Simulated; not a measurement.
CH6GeTe: molecular dynamics (part 1 of 2)

CH6GeTe, computed with RKS PBE-d3bjatm/def2-SVP.

The geometry comes from this level: PBE0-D4/def2-TZVP. Figures and captions count atoms from 1; the log counts them from 0 in places.

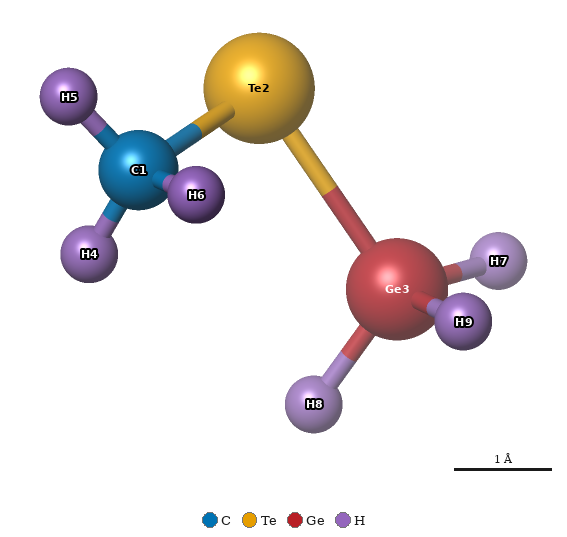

**Figure 1.** The starting structure (ball-and-stick view, seen at a tilt; atoms are numbered from 1 in the order of the input). Sticks mark near contacts. Bond lengths as drawn: C–H 1.09 Å, C–Te 2.15 Å, Ge–H 1.53 to 1.54 Å and Ge–Te 2.55 Å.

### Input
```yaml
crystal:
  periodic: [false, false, false]
  atoms:
    - {symbol: C, position_ang: [-0.794078, 1.189533, -0.988795]}
    - {symbol: Te, position_ang: [1.269120, 0.615190, -0.807314]}
    - {symbol: Ge, position_ang: [0.808308, -1.165802, 0.953864]}
    - {symbol: H, position_ang: [-1.384421, 0.340918, -1.326150]}
    - {symbol: H, position_ang: [-0.831356, 1.983424, -1.732822]}
    - {symbol: H, position_ang: [-1.158116, 1.562333, -0.034387]}
    - {symbol: H, position_ang: [2.155697, -1.803978, 1.318928]}
    - {symbol: H, position_ang: [-0.147089, -2.235598, 0.396863]}
    - {symbol: H, position_ang: [0.170436, -0.532419, 2.202614]}
basis:
  gaussian: {orbitals: def2-SVP}
hamiltonian: {xc: {name: PBE}, dispersion: d3bjatm}
md: {timestep: 1 fs, n_steps: 30, ensemble: nvt_langevin, temperature: 300, initial_velocities: maxwell_boltzmann, friction: 0.01, seed: 741}
```

Machine: 4 threads of Arm Neoverse V2, 23 GiB of memory available, shared host.

Run as:
```bash
dft run in.yaml --threads 4 --pin off --events-out ev --progress --plain --max-ram 10444MiB
```

### Log
```
Functional definition: PBE
  name "PBE"
  cite "Perdew, Burke & Ernzerhof, Phys. Rev. Lett. 77, 3865 (1996) doi:10.1103/PhysRevLett.77.3865"
  parent pbe
  parameter kappa = 0.804
  parameter beta = 0.06672455060314922
  exchange = pbe_x(kappa = kappa, mu = beta*pi^2/3)
  correlation = pbe_c(beta = beta)
1177 factors; their error is unknown
mean field evaluation 1: about -64920.7542 eV, gradient 5.4e1 eV
mean field evaluation 2: about -64906.2602 eV, gradient 8.2e1 eV
mean field evaluation 4: about -64927.8738 eV, gradient 4.5e0 eV
mean field evaluation 8: about -64927.9320 eV, gradient 1.3e-1 eV
mean field evaluation 16: about -64927.8871 eV, gradient 9.3e-5 eV
mean field -64927.88706416 eV, -2386.0558399052 hartree, gradient 1.5e-5 eV, S^2 0.000000; 0 other end points of the search recorded, 0 dependent functions left out
the calculation of the forces begins
reference -64927.88710064 eV, -2386.0558412461 hartree; 34, 34 occupied and 68, 68 virtual orbitals, 1177 factors
md step     0: t =     0.00 fs  T =   266.7 K  F+E_penalty+E_count = -64928.08621875 eV  E_kin = 0.310224 eV  (26 SCF iters)
these checks for a lower state are left out or cut short: starts, cluster_reference, orbital_swaps, neighbouring_geometries, increment
1177 factors; their error is unknown
mean field -64927.86976013 eV, -2386.0552039938 hartree, gradient 1.5e-5 eV, S^2 0.000000; 0 other end points of the search recorded, 0 dependent functions left out
the calculation of the forces begins
reference -64927.86979664 eV, -2386.0552053357 hartree; 34, 34 occupied and 68, 68 virtual orbitals, 1177 factors
md step     1: t =     1.00 fs  T =   248.4 K  F+E_penalty+E_count = -64928.06891579 eV  E_kin = 0.288957 eV  (26 SCF iters, 3 dispersion substeps)
[... from here on the SCF iterations and repeated set-up lines of each step are left out, up to the last step ...]
md step     2: t =     2.00 fs  T =   194.6 K  F+E_penalty+E_count = -64928.01612059 eV  E_kin = 0.226416 eV  (27 SCF iters, 3 dispersion substeps)
md step     3: t =     3.00 fs  T =   136.1 K  F+E_penalty+E_count = -64927.95144620 eV  E_kin = 0.158324 eV  (28 SCF iters, 3 dispersion substeps)
md step     4: t =     4.00 fs  T =   102.0 K  F+E_penalty+E_count = -64927.90810247 eV  E_kin = 0.118675 eV  (28 SCF iters, 3 dispersion substeps)
md step     5: t =     5.00 fs  T =    94.8 K  F+E_penalty+E_count = -64927.90280468 eV  E_kin = 0.110253 eV  (28 SCF iters, 3 dispersion substeps)
md step     6: t =     6.00 fs  T =   124.4 K  F+E_penalty+E_count = -64927.92455446 eV  E_kin = 0.144752 eV  (27 SCF iters, 3 dispersion substeps)
md step     7: t =     7.00 fs  T =   146.7 K  F+E_penalty+E_count = -64927.95114535 eV  E_kin = 0.170714 eV  (27 SCF iters, 3 dispersion substeps)
md step     8: t =     8.00 fs  T =   163.8 K  F+E_penalty+E_count = -64927.96508899 eV  E_kin = 0.190503 eV  (28 SCF iters, 3 dispersion substeps)
md step     9: t =     9.00 fs  T =   163.4 K  F+E_penalty+E_count = -64927.95942714 eV  E_kin = 0.190039 eV  (27 SCF iters, 3 dispersion substeps)
md step    10: t =    10.00 fs  T =   157.5 K  F+E_penalty+E_count = -64927.92974054 eV  E_kin = 0.183183 eV  (27 SCF iters, 3 dispersion substeps)
md step    11: t =    11.00 fs  T =   122.9 K  F+E_penalty+E_count = -64927.88315747 eV  E_kin = 0.143022 eV  (28 SCF iters, 3 dispersion substeps)
md step    12: t =    12.00 fs  T =   100.8 K  F+E_penalty+E_count = -64927.85485519 eV  E_kin = 0.117295 eV  (28 SCF iters, 3 dispersion substeps)
md step    13: t =    13.00 fs  T =   113.0 K  F+E_penalty+E_count = -64927.87285338 eV  E_kin = 0.131455 eV  (28 SCF iters, 3 dispersion substeps)
md step    14: t =    14.00 fs  T =   180.1 K  F+E_penalty+E_count = -64927.93157741 eV  E_kin = 0.209460 eV  (27 SCF iters, 3 dispersion substeps)
md step    15: t =    15.00 fs  T =   242.9 K  F+E_penalty+E_count = -64927.98893330 eV  E_kin = 0.282620 eV  (27 SCF iters, 3 dispersion substeps)
md step    16: t =    16.00 fs  T =   252.8 K  F+E_penalty+E_count = -64928.00535609 eV  E_kin = 0.294049 eV  (27 SCF iters, 3 dispersion substeps)
md step    17: t =    17.00 fs  T =   225.8 K  F+E_penalty+E_count = -64927.98060489 eV  E_kin = 0.262641 eV  (27 SCF iters, 3 dispersion substeps)
md step    18: t =    18.00 fs  T =   176.4 K  F+E_penalty+E_count = -64927.94459142 eV  E_kin = 0.205159 eV  (28 SCF iters, 3 dispersion substeps)
md step    19: t =    19.00 fs  T =   189.5 K  F+E_penalty+E_count = -64927.92645270 eV  E_kin = 0.220501 eV  (27 SCF iters, 3 dispersion substeps)
md step    20: t =    20.00 fs  T =   195.9 K  F+E_penalty+E_count = -64927.92258262 eV  E_kin = 0.227853 eV  (27 SCF iters, 3 dispersion substeps)
md step    21: t =    21.00 fs  T =   232.0 K  F+E_penalty+E_count = -64927.92412015 eV  E_kin = 0.269892 eV  (27 SCF iters, 3 dispersion substeps)
md step    22: t =    22.00 fs  T =   246.0 K  F+E_penalty+E_count = -64927.93114041 eV  E_kin = 0.286133 eV  (27 SCF iters, 3 dispersion substeps)
md step    23: t =    23.00 fs  T =   278.5 K  F+E_penalty+E_count = -64927.94983549 eV  E_kin = 0.324035 eV  (28 SCF iters, 3 dispersion substeps)
md step    24: t =    24.00 fs  T =   301.4 K  F+E_penalty+E_count = -64927.96717917 eV  E_kin = 0.350593 eV  (28 SCF iters, 3 dispersion substeps)
md step    25: t =    25.00 fs  T =   264.9 K  F+E_penalty+E_count = -64927.95356438 eV  E_kin = 0.308147 eV  (27 SCF iters, 3 dispersion substeps)
md step    26: t =    26.00 fs  T =   229.9 K  F+E_penalty+E_count = -64927.91144435 eV  E_kin = 0.267465 eV  (27 SCF iters, 3 dispersion substeps)
md step    27: t =    27.00 fs  T =   185.9 K  F+E_penalty+E_count = -64927.86188168 eV  E_kin = 0.216293 eV  (27 SCF iters, 3 dispersion substeps)
md step    28: t =    28.00 fs  T =   147.5 K  F+E_penalty+E_count = -64927.82800208 eV  E_kin = 0.171595 eV  (28 SCF iters, 3 dispersion substeps)
md step    29: t =    29.00 fs  T =   147.7 K  F+E_penalty+E_count = -64927.82869849 eV  E_kin = 0.171864 eV  (28 SCF iters, 3 dispersion substeps)
these checks for a lower state are left out or cut short: starts, cluster_reference, orbital_swaps, neighbouring_geometries, increment
1177 factors; their error is unknown
mean field -64927.66290508 eV, -2386.0476022111 hartree, gradient 1.5e-5 eV, S^2 0.000000; 0 other end points of the search recorded, 0 dependent functions left out
the calculation of the forces begins
reference -64927.66294200 eV, -2386.0476035678 hartree; 34, 34 occupied and 68, 68 virtual orbitals, 1177 factors
1177 factors; their error is unknown
mean field evaluation 256: about -64927.7100 eV, gradient 1.3e-1 eV
mean field -64927.66290508 eV, -2386.0476022111 hartree, gradient 1.5e-5 eV, S^2 0.000000; 1 other end points of the search recorded, 0 dependent functions left out
the calculation of the forces begins
reference -64927.66294200 eV, -2386.0476035678 hartree; 34, 34 occupied and 68, 68 virtual orbitals, 1177 factors
md step    30: t =    30.00 fs  T =   183.0 K  F+E_penalty+E_count = -64927.85745884 eV  E_kin = 0.212930 eV  (27 SCF iters, 3 dispersion substeps)
```

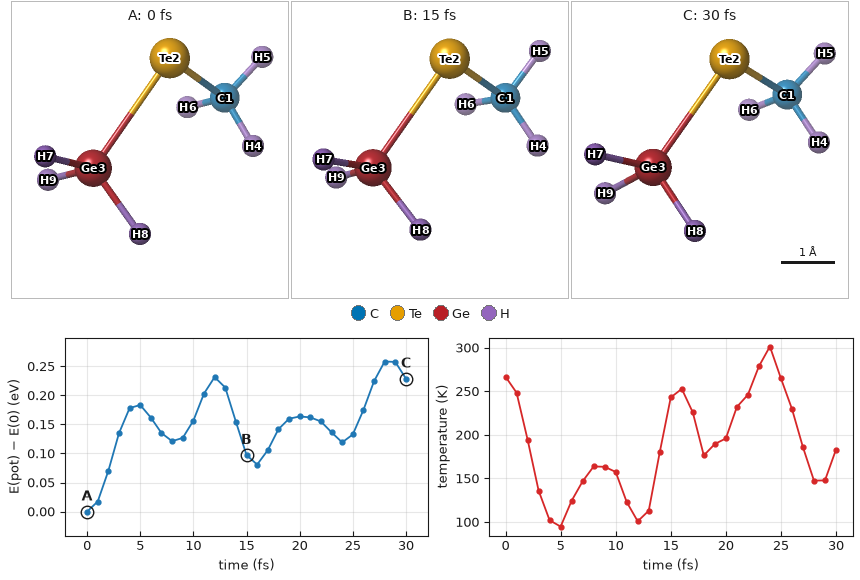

**Figure 2.** Frames of the molecular dynamics (ball-and-stick, seen at an oblique angle) above the curves, on which the letters mark them. The trajectory kept here has 31 frames over 30 fs. The temperature starts at 267 K, ranges from 95 to 301 K and averages 219 K over the second half. The potential energy ends 0.229 eV above its first value. After an unweighted best fit of the last frame on the first, the root-mean-square displacement is 0.14 Å.

```
Total energy: -64927.85749576 eV, -2386.0547532866 hartree
Atom 0 at    -0.834712     1.347169    -0.970308 Å, force    -0.116426    -0.998155    -0.540396 eV/Å
Atom 1 at     1.257760     0.615756    -0.811889 Å, force    -0.147130     0.740553    -0.402238 eV/Å
Atom 2 at     0.837261    -1.125510     0.955927 Å, force    -1.144848     0.853651     1.511225 eV/Å
Atom 3 at    -1.460513     0.502960    -1.351522 Å, force     0.236463     0.243921     0.101979 eV/Å
Atom 4 at    -0.910707     2.176578    -1.699707 Å, force     0.280689     0.056177     0.166682 eV/Å
Atom 5 at    -1.194285     1.619821     0.021679 Å, force    -0.066558     0.344429     0.421658 eV/Å
Atom 6 at     2.110548    -1.607516     1.533177 Å, force     1.382382    -0.466774     0.139202 eV/Å
Atom 7 at     0.028241    -2.266942     0.443517 Å, force    -0.588608    -0.887335    -0.486662 eV/Å
Atom 8 at     0.113726    -0.682841     2.342334 Å, force     0.164036     0.113533    -0.911450 eV/Å
Dipole moment:    -0.190017     0.053973    -0.079097 e Å
```

### Trajectory as extended XYZ (Å, eV, eV/Å), 31 frames, from step=0 to step=30
```
9
Properties=species:S:1:pos:R:3:forces:R:3 step=0 time_fs=0.0 energy=-64928.08622 temperature=266.7
C    -0.7941    1.1895   -0.9888    0.0914  -0.0559   0.0363
Te    1.2691    0.6152   -0.8073    0.5943   0.0723  -0.1723
Ge    0.8083   -1.1658    0.9539   -0.0275  -0.0063   0.0106
H    -1.3844    0.3409   -1.3261   -0.3499  -0.4472  -0.1855
H    -0.8314    1.9834   -1.7328   -0.0352   0.4249  -0.3960
H    -1.1581    1.5623   -0.0344   -0.2282   0.2107   0.5115
H     2.1557   -1.8040    1.3189    0.2107  -0.1010   0.0582
H    -0.1471   -2.2356    0.3969   -0.1529  -0.1840  -0.0749
H     0.1704   -0.5324    2.2026   -0.1027   0.0865   0.2121
9
Properties=species:S:1:pos:R:3:forces:R:3 step=1 time_fs=1.0 energy=-64928.06892 temperature=248.4
C    -0.7918    1.1896   -0.9879   -0.0952   0.3281   0.5683
Te    1.2677    0.6145   -0.8077    0.6164   0.0663  -0.2044
Ge    0.8102   -1.1648    0.9547    0.4754  -0.6193  -0.4023
H    -1.4006    0.3603   -1.3206   -0.4120  -0.6913  -0.2913
H    -0.8285    1.9828   -1.7345   -0.0262   0.4297  -0.3299
H    -1.1742    1.5622   -0.0215    0.0185   0.0875   0.0236
H     2.1907   -1.8199    1.3229   -0.3130   0.1494  -0.0506
H    -0.1448   -2.2487    0.3718    0.0287   0.0178   0.0758
H     0.1734   -0.5175    2.1634   -0.2926   0.2317   0.6109
9
Properties=species:S:1:pos:R:3:forces:R:3 step=2 time_fs=2.0 energy=-64928.01612 temperature=194.6
C    -0.7890    1.1898   -0.9870   -0.4588   0.6499   0.8432
Te    1.2666    0.6139   -0.8080    0.6398   0.0576  -0.2401
Ge    0.8118   -1.1637    0.9554    0.8463  -1.1511  -0.7552
H    -1.4207    0.3740   -1.3189   -0.3079  -0.6827  -0.2910
H    -0.8263    1.9879   -1.7409   -0.0098   0.2533  -0.0982
H    -1.1888    1.5639   -0.0064    0.2661  -0.0455  -0.4753
H     2.2228   -1.8353    1.3272   -0.7308   0.3515  -0.1306
H    -0.1461   -2.2622    0.3510    0.2018   0.2152   0.2213
H     0.1739   -0.4998    2.1301   -0.4466   0.3519   0.9260
9
Properties=species:S:1:pos:R:3:forces:R:3 step=3 time_fs=3.0 energy=-64927.95145 temperature=136.1
C    -0.7862    1.1908   -0.9865   -0.8901   0.8192   0.8283
Te    1.2659    0.6133   -0.8082    0.6603   0.0496  -0.2732
Ge    0.8136   -1.1626    0.9564    1.0224  -1.5157  -0.9621
H    -1.4413    0.3819   -1.3209   -0.0726  -0.4864  -0.2084
H    -0.8233    1.9953   -1.7518    0.0055  -0.0077   0.2107
H    -1.1999    1.5659    0.0057    0.4517  -0.1336  -0.8432
H     2.2468   -1.8476    1.3318   -1.0081   0.4896  -0.1767
H    -0.1494   -2.2746    0.3343    0.3499   0.3882   0.3486
H     0.1699   -0.4799    2.1064   -0.5189   0.3968   1.0759
9
Properties=species:S:1:pos:R:3:forces:R:3 step=4 time_fs=4.0 energy=-64927.90810 temperature=102.0
C    -0.7839    1.1927   -0.9852   -1.2174   0.7617   0.5724
Te    1.2658    0.6127   -0.8085    0.6711   0.0387  -0.2981
Ge    0.8151   -1.1617    0.9573    1.0152  -1.6453  -0.9550
H    -1.4617    0.3880   -1.3234    0.2015  -0.2478  -0.1042
H    -0.8173    1.9997   -1.7623    0.0062  -0.1902   0.4474
H    -1.2044    1.5660    0.0090    0.5145  -0.1149  -0.9231
H     2.2611   -1.8564    1.3354   -1.1618   0.5722  -0.1906
H    -0.1512   -2.2828    0.3214    0.4438   0.5029   0.4398
H     0.1585   -0.4562    2.0927   -0.4731   0.3228   1.0114
9
Properties=species:S:1:pos:R:3:forces:R:3 step=5 time_fs=5.0 energy=-64927.90280 temperature=94.8
C    -0.7825    1.1953   -0.9827   -1.3939   0.4683   0.2249
Te    1.2659    0.6120   -0.8089    0.6719   0.0235  -0.3176
Ge    0.8163   -1.1610    0.9579    0.8735  -1.5513  -0.7685
H    -1.4813    0.3939   -1.3256    0.4648  -0.0245   0.0017
H    -0.8091    1.9991   -1.7660   -0.0071  -0.2020   0.5095
H    -1.2010    1.5649    0.0045    0.4559  -0.0131  -0.7409
H     2.2638   -1.8621    1.3362   -1.2003   0.6080  -0.1730
H    -0.1475   -2.2867    0.3136    0.4637   0.5455   0.4815
H     0.1414   -0.4292    2.0874   -0.3285   0.1457   0.7824
9
Properties=species:S:1:pos:R:3:forces:R:3 step=6 time_fs=6.0 energy=-64927.92455 temperature=124.4
C    -0.7821    1.1986   -0.9796   -1.3886   0.0561  -0.1826
Te    1.2659    0.6114   -0.8095    0.6671   0.0080  -0.3309
Ge    0.8171   -1.1605    0.9584    0.6120  -1.2785  -0.4932
H    -1.4964    0.3998   -1.3269    0.6557   0.1324   0.0867
H    -0.7995    1.9947   -1.7651   -0.0303  -0.0921   0.4435
H    -1.1914    1.5642   -0.0052    0.2972   0.1523  -0.3532
H     2.2542   -1.8628    1.3317   -1.1117   0.5875  -0.1181
H    -0.1389   -2.2865    0.3099    0.4225   0.5307   0.4843
H     0.1215   -0.4001    2.0894   -0.1240  -0.0963   0.4635
9
Properties=species:S:1:pos:R:3:forces:R:3 step=7 time_fs=7.0 energy=-64927.95114 temperature=146.7
C    -0.7832    1.2020   -0.9762   -1.1686  -0.3621  -0.6095
Te    1.2657    0.6109   -0.8101    0.6544  -0.0025  -0.3405
Ge    0.8178   -1.1599    0.9585    0.2921  -0.8685  -0.1928
H    -1.5051    0.4078   -1.3270    0.7149   0.1643   0.1230
H    -0.7890    1.9886   -1.7597   -0.0572   0.1004   0.2781
H    -1.1781    1.5648   -0.0180    0.0640   0.3639   0.1989
H     2.2336   -1.8603    1.3234   -0.8999   0.5124  -0.0326
H    -0.1255   -2.2796    0.3098    0.3102   0.4428   0.4417
H     0.1031   -0.3710    2.0973    0.0900  -0.3506   0.1338
9
Properties=species:S:1:pos:R:3:forces:R:3 step=8 time_fs=8.0 energy=-64927.96509 temperature=163.8
C    -0.7854    1.2047   -0.9736   -0.8044  -0.6470  -0.8728
Te    1.2653    0.6103   -0.8104    0.6394  -0.0074  -0.3521
Ge    0.8184   -1.1589    0.9583   -0.0443  -0.3594   0.0918
H    -1.5074    0.4196   -1.3258    0.6160   0.0370   0.0874
H    -0.7782    1.9838   -1.7503   -0.0802   0.3374   0.0483
H    -1.1644    1.5666   -0.0283   -0.1578   0.5557   0.7248
H     2.2030   -1.8560    1.3147   -0.5551   0.3799   0.0792
H    -0.1076   -2.2664    0.3150    0.1161   0.2674   0.3384
H     0.0880   -0.3466    2.1084    0.2702  -0.5636  -0.1449
9
Properties=species:S:1:pos:R:3:forces:R:3 step=9 time_fs=9.0 energy=-64927.95943 temperature=163.4
C    -0.7880    1.2064   -0.9717   -0.3572  -0.6143  -0.9019
Te    1.2648    0.6100   -0.8103    0.6287  -0.0096  -0.3634
Ge    0.8190   -1.1577    0.9581   -0.4405   0.2169   0.3083
H    -1.5020    0.4336   -1.3231    0.3459  -0.2504  -0.0242
H    -0.7673    1.9828   -1.7409   -0.1012   0.5043  -0.1250
H    -1.1511    1.5708   -0.0321   -0.2997   0.6589   1.0372
H     2.1645   -1.8478    1.3077   -0.0512   0.1663   0.2239
H    -0.0886   -2.2511    0.3235   -0.1239   0.0389   0.1947
H     0.0761   -0.3302    2.1196    0.3991  -0.7111  -0.3497
```

Timing: the run behind this (9 atoms in its input) took 27 s of wall time on 4 threads of Arm Neoverse V2. The machine was shared with other jobs. The program was a development build.
